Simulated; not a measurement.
# YbP (Fm-3m): from the first guess to the electronic structure

Aim: bring YbP (Fm-3m) to zero pressure, then compute its bands, density of states and charges.

Method: DFT PBE+U (U_eff = 6 eV on Yb 4f), scalar-relativistic, plane waves, PAW.

These runs use a low cutoff (300 eV) and a coarse mesh on purpose, to show what cheap settings give: their numbers aren't properties of the material.

**Measured values to compare with.**

From “Thermal Properties of Heavy Fermion Compound YbP”, 2001, arxiv:cond-mat/0107085, for a bulk crystal of YbP at 300 K: lattice constant a 5.542 Å.

The runs below are set against these values where they give the same quantity.

## (1) Starting point

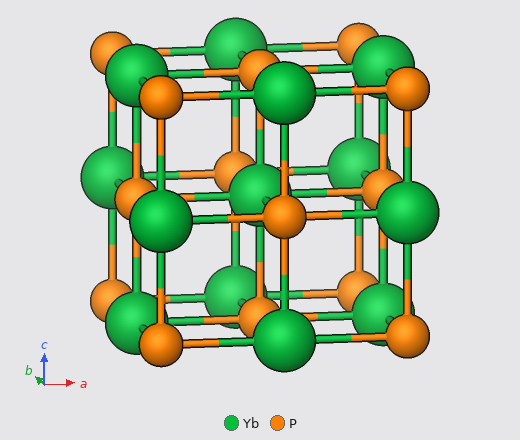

Start, viewed slightly off an axis; ytterbium green, phosphorus orange. Atoms on the faces are drawn again on the opposite ones. The cell drawn here is the conventional one.

Structure file:

```
Yb P
1.0
     0.00000    2.77575    2.77575
     2.77575    0.00000    2.77575
     2.77575    2.77575    0.00000
Yb P
1 1
Cartesian
  2.7757 2.7757 2.7757
  0.0000 0.0000 0.0000
```

The moments start at Yb 1.00 μB.

## (2) A coarse mesh, to find the state of the open shells

input.yaml reads:

```yaml
crystal:
  lattice:
    - [0.0, 2.77575, 2.77575]
    - [2.77575, 0.0, 2.77575]
    - [2.77575, 2.77575, 0.0]
  atoms:
    - { symbol: Yb, position: [0.5, 0.5, 0.5], spin: 1.0 }
    - { symbol: P, position: [0.0, 0.0, 0.0] }
basis:
  ecutwfc: 300
  ecutrho_ratio: 4
kpoints:
  mp_grid: { grid: [4, 4, 4] }
hamiltonian:
  xc: pbe
  hubbard: { sites: [{ species: Yb, l: f, u_eff: 6.0 }] }
scf:
  occupations: { method: gaussian, width: 0.05 }
output:
  forces: true
  stress: true
  eigenvalues: true
  populations: true
  hubbard: { sites: [{ species: Yb, l: f }] }
magnetization:
  spin_polarized: true
```

The run is started by

```sh
$ dft run input.yaml --threads 1 --pin off --max-ram 2560MiB --backend cpu --events-out ev --progress --plain --runs-dir out
```

What it wrote, shortened:

```text
Warning: basis.ecutwfc = 300 eV is below the records' recommended 420 eV, and the density's cutoff is lower with it unless basis.ecutrho_ratio is high enough to keep the records' density cutoff: compare with a run at a higher cutoff
Warning: basis.ecutrho_ratio = 4 (ecutrho = 1200 eV) is below the records' recommended 1680 eV
Warning: RAYON_NUM_THREADS=1 ignored (pool sized by the plan → 1); use --threads N
Yb: projections on atomic orbitals take those of the free atom [Kr 4d10] 4f14 5s2 5p6 5d0 6s2, of charge +0.00 (hamiltonian.pseudopotentials.projection_atoms); the dataset's partial waves leave at most 1.5e-4 of an orbital's norm unspanned inside its sphere
[...]
        0.000000       0.000000       6.440565
  P = ⅓ Tr σ = 6.4406 GPa (64.406 kbar)
--- Band table (eV; the first three rows and the last of 16) ---
[... band rows left out ...]
[...]
Occupation matrices written to <dir>
--- Löwdin populations: 2 sites ---
  site symbol       q [e]    m [muB]
     0     Yb     24.0935    -0.0571
     1      P      4.8741    -0.0840
  spilling = 0.001115 (of n_electrons = 29.000000)
--- Occupation matrices: 1 shell (run DFT+U table (all-electron-ortho-atomic); ε = 1.14e-4) ---
  Yb0 f_4F: site group Oh (m-3m)
  Yb0 f_4F up     Tr n = 6.8810  λ = 0.968 0.968 0.968 0.993 0.993 0.993 0.998  [3× z3 0.33 (T1u 1.00) T1u(1.00) | 3× z(x2-y2) 0.33 (T2u 1.00) T2u(1.00) | xyz 1.00 (A2u 1.00) A2u(1.00)]
  Yb0 f_4F dn     Tr n = 6.9091  λ = 0.977 0.977 0.977 0.993 0.993 0.993 0.998  [3× z3 0.33 (T1u 1.00) T1u(1.00) | 3× z(x2-y2) 0.33 (T2u 1.00) T2u(1.00) | xyz 1.00 (A2u 1.00) A2u(1.00)]
  Tr n, λ and their labels are of the run-group-symmetrised matrices; stabiliser: 48 of 96 elements of G0×{1,Θ} (closed), max defect 5.4e-15 at τ = 2.4e-5
```

Run time: 15 s. Hardware: 1 thread of Arm Neoverse V1, shared host; peak memory 0.3 GiB.

Read off: volume 21.387 Å³/atom, pressure 6.44 GPa, metallic, moments in the atoms' spheres P -0.06 μB.

## (3) The same volume on a finer mesh

input.yaml: that of step 2 with these lines changed.

```diff
@@ -12,3 +12,3 @@
 kpoints:
-  mp_grid: { grid: [4, 4, 4] }
+  mp_grid: { grid: [6, 6, 6] }
 hamiltonian:
@@ -18,2 +18,3 @@
   occupations: { method: gaussian, width: 0.05 }
+  lower_state_search: "off"
 output:
@@ -26 +27,7 @@
   spin_polarized: true
+checkpoint:
+  read: start.run
+  write: ck
+  compress: false
+  write_wavefunctions: false
+  write_every: 100000
```

start.run holds the state that an earlier run reached from these same starting moments.

The run is started by

```sh
$ dft run input.yaml --threads 1 --pin off --max-ram 2560MiB --backend cpu --events-out ev --progress --plain --runs-dir out
```

What it wrote:

```text
Warning: basis.ecutwfc = 300 eV is below the records' recommended 420 eV, and the density's cutoff is lower with it unless basis.ecutrho_ratio is high enough to keep the records' density cutoff: compare with a run at a higher cutoff
Warning: basis.ecutrho_ratio = 4 (ecutrho = 1200 eV) is below the records' recommended 1680 eV
Warning: RAYON_NUM_THREADS=1 ignored (pool sized by the plan → 1); use --threads N
Yb: projections on atomic orbitals take those of the free atom [Kr 4d10] 4f14 5s2 5p6 5d0 6s2, of charge +0.00 (hamiltonian.pseudopotentials.projection_atoms); the dataset's partial waves leave at most 1.5e-4 of an orbital's norm unspanned inside its sphere
P: projections on atomic orbitals take those of the free atom [Ne] 3s2 3p3, of charge +0.00 (hamiltonian.pseudopotentials.projection_atoms); the dataset's partial waves leave at most 1.0e-7 of an orbital's norm unspanned inside its sphere
Engine: dft, aarch64-unknown-linux-gnu
Pseudopotentials: kind: paw
Pseudopotential: Yb, paw, valence charge 24, recommended cutoff 420 eV (normal), Yb.paw
Pseudopotential: P, paw, valence charge 5, recommended cutoff 420 eV (normal), P.paw
Functional definition: PBE
  parameter kappa = 0.804
  parameter beta = 0.06672455060314922
  exchange = pbe_x(kappa = kappa, mu = beta*pi^2/3)
  correlation = pbe_c(beta = beta)
Crystal: 2 atoms, lattice volume = 42.773 Å³
Basis set: ecut = 300 eV, 531 PW (Γ), exchange–correlation on 48×48×48 points (8 copies of the dense FFT grid, shifted against one another)
Bands: 19, of which v1, the nominal top of the filled ones, is band 15 counted from 1 (14 counted from 0)
Symmetry: 48 space group operations
Space group: Fm-3m (ITA 225), of the structure as read, at distance tolerance 3.5e-5 Å
Magnetic group: BNS 225.116 (UNI 1618), of the structure as read, at distance tolerance 3.5e-5 Å
k-points: 16 of 216
Non-local potential: Yb, projectors of the file, l = 0: 3, l = 1: 2, l = 2: 2, l = 3: 3
Non-local potential: P, projectors of the file, l = 0: 2, l = 1: 2, l = 2: 2
PAW form: soft (Blöchl's): semilocal exchange-correlation on the pseudo side does not see the compensation charge
PAW one-centre angular grid: Yb, 590 points (default); XC on 64 Gauss nodes
PAW one-centre angular grid: P, 110 points (default); XC on 64 Gauss nodes
Initial density: read from a saved state, or passed on in memory by an earlier SCF of this step, an earlier step, the calling program or the single point that the run made first
Stability of the state it starts from, as read at its close in the collinear treatment: not read negative (Ritz values of 1 − χ₀K, real part plus size of imaginary part, from 0.37 to 0.49, by its mixing steps under the symmetry group of the SCF that read it); nothing settles its magnetic order
Starting moments: Σ|m| = 1 μB on 1 of 2 sites; this step starts from the density that it was given
Initial wavefunctions: pseudopotential atomic-orbital guess
Functional: x = pbe(κ = 0.804, μ = 0.2195149727645171), c = pbe(β = 0.06672455060314922)
iter 1 solved again at ethr=4.95e-6 eV; its pass at ethr=3.10e-3 eV (dr2=1.44e-3 eV) is discarded
SCF iter   1: F=—  HF=-14551.964192 eV  |F-HF|=—  |Δ(HF+E_count)|=         —  Δρ=2.75e-3 (↑1.17e-3 ↓2.75e-3)  dr2=2.60e-3  dr2_m=1.02e-3  M=-0.063 μB ∫|m|=0.063 μB  β_m=0.30  ethr=4.95e-6  ⟨swp⟩=2.7  Hψ=4235  notcnv=0
eigensolver tolerance schedule calibrated: the retry pair's looser diagonalisation under-reported the residual by θ = 0.45 (0.16/decade); ethr = c·dr2/N_el runs at the constant in force after the calibration composes with the one it found (an armed cap, an earlier calibration), c = 3.9e-2
preconditioner: auto → Kerker (q_TF=auto, 2.557 Å⁻¹)  [metal: Δε(μ)=0.043 eV  Ē_g=11.538 eV  σ=0.050 eV  W_gap=0.43  n_scr=14 (ndim 8)  ℏωp=29.5 eV  f_vac=0.000  D(μ)=1.78/eV (n_scr^D=14)]
spin=Collinear: Kerker preconditioning applied to the charge; magnetization (m = ρ↑ − ρ↓) channel mixes plain (no charge-response kernel on spin).
SCF iter   2: F=—  HF=-14551.964630 eV  |F-HF|=—  |Δ(HF+E_count)|=   4.38e-4  Δρ=1.76e-3 (↑1.76e-3 ↓1.26e-3)  dr2=1.12e-3  dr2_m=6.88e-4  M=-0.057 μB ∫|m|=0.057 μB  β_m=0.30  ethr=3.50e-6  ⟨swp⟩=2.1  Hψ=1054  notcnv=0
SCF iter   3: F=—  HF=-14551.964711 eV  |F-HF|=—  |Δ(HF+E_count)|=   8.10e-5  Δρ=1.72e-3 (↑7.47e-4 ↓1.72e-3)  dr2=7.56e-4  dr2_m=4.93e-4  M=-0.050 μB ∫|m|=0.050 μB  β_m=0.11  ethr=1.51e-6  ⟨swp⟩=2.0  Hψ=1033  notcnv=0
SCF iter   4: F=—  HF=-14551.964890 eV  |F-HF|=—  |Δ(HF+E_count)|=   1.79e-4  Δρ=1.12e-3 (↑7.14e-4 ↓1.12e-3)  dr2=1.29e-4  dr2_m=3.20e-4  M=-0.043 μB ∫|m|=0.043 μB  β_m=0.29  ethr=1.02e-6  ⟨swp⟩=2.4  Hψ=985  notcnv=0
SCF iter   5: F=—  HF=-14551.965188 eV  |F-HF|=—  |Δ(HF+E_count)|=   2.98e-4  Δρ=5.98e-4 (↑5.98e-4 ↓5.47e-4)  dr2=2.49e-5  dr2_m=1.22e-4  M=-0.027 μB ∫|m|=0.028 μB  β_m=0.85  ethr=1.74e-7  ⟨swp⟩=2.1  Hψ=1054  notcnv=0
SCF iter   6: F=—  HF=-14551.965342 eV  |F-HF|=—  |Δ(HF+E_count)|=   1.54e-4  Δρ=4.58e-4 (↑4.58e-4 ↓1.40e-4)  dr2=7.82e-5  dr2_m=2.39e-5  M=-0.013 μB ∫|m|=0.013 μB  β_m=0.91  ethr=3.36e-8  ⟨swp⟩=2.7  Hψ=1186  notcnv=0
SCF iter   7: F=—  HF=-14551.965355 eV  |F-HF|=—  |Δ(HF+E_count)|=   1.32e-5  Δρ=6.97e-5 (↑6.81e-5 ↓6.97e-5)  dr2=3.07e-6  dr2_m=1.40e-6  M=-0.002 μB ∫|m|=0.002 μB  β_m=0.95  ethr=3.36e-8  ⟨swp⟩=2.1  Hψ=1048  notcnv=0
SCF iter   8: F=—  HF=-14551.965360 eV  |F-HF|=—  |Δ(HF+E_count)|=   4.14e-6  Δρ=1.23e-4 (↑4.99e-5 ↓1.23e-4)  dr2=1.08e-5  dr2_m=7.19e-7  M=-0.002 μB ∫|m|=0.002 μB  β_m=0.98  ethr=4.14e-9  ⟨swp⟩=2.3  Hψ=1083  notcnv=0
SCF iter   9: F=—  HF=-14551.965359 eV  |F-HF|=—  |Δ(HF+E_count)|=   7.11e-7  Δρ=2.84e-5 (↑1.05e-5 ↓2.84e-5)  dr2=4.57e-7  dr2_m=7.70e-8  M=-0.001 μB ∫|m|=0.001 μB  β_m=0.97  ethr=4.14e-9  ⟨swp⟩=2.0  Hψ=1071  notcnv=0
iter 10 did not close the SCF: its close was put off for a magnetic moment that had not settled (scf_convergence_deferred on its scf_iter line)
SCF iter  10: F=-14551.965359 eV  HF=-14551.965359 eV  |F-HF|=1.58e-8  |Δ(HF+E_count)|=   6.46e-8  Δρ=3.68e-6 (↑2.69e-6 ↓3.68e-6)  dr2=7.50e-9  dr2_m=2.60e-9  M=-0.000 μB ∫|m|=0.000 μB  β_m=0.98  ethr=1.35e-10  ⟨swp⟩=4.2  Hψ=2923  notcnv=0
iter 11 did not close the SCF: its close was put off for a magnetic moment that had not settled (scf_convergence_deferred on its scf_iter line)
SCF iter  11: F=-14551.965359 eV  HF=-14551.965359 eV  |F-HF|=6.18e-11  |Δ(HF+E_count)|=  5.98e-10  Δρ=1.05e-6 (↑1.05e-6 ↓6.80e-7)  dr2=1.30e-9  dr2_m=9.72e-11  M=-0.000 μB ∫|m|=0.000 μB  β_m=0.99  ethr=1.01e-11  ⟨swp⟩=1.9  Hψ=1941  notcnv=0
SCF iter  12: F=-14551.965359 eV  HF=-14551.965359 eV  |F-HF|=3.46e-11  |Δ(HF+E_count)|=  2.84e-10  Δρ=2.38e-7 (↑2.38e-7 ↓1.90e-7)  dr2=7.89e-11  dr2_m=2.89e-12  M=-0.000 μB ∫|m|=0.000 μB  ethr=1.75e-12  ⟨swp⟩=1.0  Hψ=1706  notcnv=0
WARN: the starting moments were not kept: the SCF closed with an absolute magnetisation of 4.4e-6 μB, where they sum to 1 μB in size (1 site). That is at most 0.1 of that sum. Measured as dr2_m measures the in/out step, that magnetisation stands 4.2e-12 eV from none, at or under the dr2_threshold of 1.0e-7 eV: it is no larger than a step whose dr2_m would equal this threshold. The system may hold no moment; this SCF shows only that its start led to no more than that. This SCF took its magnetisation from a saved state (the deck's checkpoint.read, a session's seed or a resume), or from the single point or search that the run made first, and not from the starting moments. Where the run's atoms have moved since that state, how it is taken is a key of its own (checkpoint.density_extrapolation: follow_atoms, where typed, takes the whole of its magnetisation to them with its atoms, but for some exceptions; the density_extrapolation keyword of a session's seed is the same key). To be rid of a resumed run's state, run its deck in a fresh run directory. To be rid of the state of a single point that the run made first, give starting moments in the input or, where a deck that gives them still makes one, type scf.lower_state_search: off. To try another start, run it without that state.
SCF 1 converged in 12 iterations: F = -14551.965359 eV  dr2 = 7.89e-11
SCF converged after 12 iterations
Magnetization: -0.0000 μB (14.5000 up, 14.5000 down)
Absolute magnetization: 0.0000 μB (∫|ρ↑−ρ↓|, with the PAW one-centre terms)
Spin contamination: 0.0000 ħ² per cell (⟨S²⟩ above its minimum at these occupations)
Per-site moments (μB) at R_I (Å): [(-1.0192334403334228e-6, 1.1449968750000001), (-2.360977521448746e-6, 1.1449968750000001)]
Free energy (F): -14551.965359 eV
Harris-Foulkes:  -14551.965359 eV  (|F-HF|=3.46e-11)
Internal energy: -14551.962589 eV  (E = F + TS)
E sigma→0 (E₀):  -14551.963974 eV
Entropy (-TS):   -0.002770 eV (-1.385 meV/atom)
Fermi energy:    11.033075 eV
--- Per-component energies (eV) ---
  E_band       = 48.929423
  E_kinetic    = 431.290042
  E_local      = -6244.554524  (includes V_loc(G=0)·N_el)
  E_nonlocal   = 586.636047
  E_hartree    = 2741.625329
  E_xc         = -227.746143
  E_vxc        = -268.057724  (∫ρ·V_xc dr)
  E_hubbard    = 0.638639  (on-site DFT+U / exact-exchange correction)
  E_vhub       = -40.070258  (the Hubbard potential's part of the band-sum identity)
  E_paw        = -7927.010650  (= ΣΔE_a)
  E_vpaw       = 100.435874  (= ΣTr[D̂ρ^β])
  E_aug_tail   = 0.000027  (compensation charges beyond the density's cutoff)
  E_ewald      = -3912.841356
  E_smearing   = -0.002770  (= −TS)
  E_closure    = -0.000000  (closes the sum)
  Σ components = -14551.965359   (vs F -14551.965359, Δ=0.00e0)
--- Forces (eV/Å), atoms counted from 1 ---
  atom   1  Yb     0.00000000    -0.00000000    -0.00000000
  atom   2  P     -0.00000000     0.00000000    -0.00000000
  max |Σ_I F_I| component: 1.16e-28 eV/Å
--- Stress (GPa, compression-positive) ---
        5.799784       0.000000       0.000000
        0.000000       5.799784      -0.000000
       -0.000000       0.000000       5.799784
  P = ⅓ Tr σ = 5.7998 GPa (57.998 kbar)
--- Band table (eV; the first three rows and the last of 32) ---
  k-point 0 ↑: bands = ["-38.2317", "-10.5942", "-10.5942", "-10.5942", "0.8726", "9.5654", "9.5654", "9.5654", "9.7220", "9.8768", "9.8768", "9.8768", "12.6043", "12.6043", "12.6043", "14.4276", "14.4276", "14.4276", "15.4379"]
  k-point 1 ↑: bands = ["-38.2294", "-10.6701", "-10.6010", "-10.6010", "1.2538", "9.3503", "9.5894", "9.5894", "9.7380", "9.8502", "9.8502", "9.8782", "11.0489", "11.6573", "11.6573", "14.8245", "15.0500", "15.0500", "16.8533"]
  k-point 2 ↑: bands = ["-38.2250", "-10.8159", "-10.6147", "-10.6147", "2.1628", "8.1383", "9.6813", "9.6813", "9.7619", "9.8024", "9.8024", "9.8818", "10.0506", "10.5685", "10.5685", "15.4285", "16.5336", "16.5336", "19.3073"]
  k-point 15 ↓: bands = ["-38.2203", "-10.7934", "-10.7229", "-10.6963", "2.4034", "9.2252", "9.2436", "9.4951", "9.8106", "9.8427", "9.8725", "9.8895", "9.9118", "10.2520", "10.4402", "14.3060", "16.5229", "17.5263", "18.6932"]
Occupation matrices written to <dir>
--- Löwdin populations: 2 sites ---
  site symbol       q [e]    m [muB]
     0     Yb     24.1126    -0.0000
     1      P      4.8539    -0.0000
  spilling = 0.001157 (of n_electrons = 29.000000)
--- Occupation matrices: 1 shell (run DFT+U table (all-electron-ortho-atomic); ε = 6.60e-5) ---
  Yb0 f_4F: site group Oh (m-3m)
  Yb0 f_4F up     Tr n = 6.8913  λ = 0.974 0.974 0.974 0.990 0.990 0.990 0.998  [3× z3 0.33 (T1u 1.00) T1u(1.00) | 3× z(x2-y2) 0.33 (T2u 1.00) T2u(1.00) | xyz 1.00 (A2u 1.00) A2u(1.00)]
  Yb0 f_4F dn     Tr n = 6.8913  λ = 0.974 0.974 0.974 0.990 0.990 0.990 0.998  [3× z3 0.33 (T1u 1.00) T1u(1.00) | 3× z(x2-y2) 0.33 (T2u 1.00) T2u(1.00) | xyz 1.00 (A2u 1.00) A2u(1.00)]
  Tr n, λ and their labels are of the run-group-symmetrised matrices; stabiliser: 96 of 96 elements of G0×{1,Θ} (closed), max defect 6.8e-7 at τ = 1.4e-5
```

Run time: 3.2 s. Hardware: 1 thread of Arm Neoverse V1, shared host; peak memory 0.3 GiB.

This gives: volume 21.387 Å³/atom, pressure 5.80 GPa, a metal on this mesh, no moment left.

(Continued in part 2 of 3.)
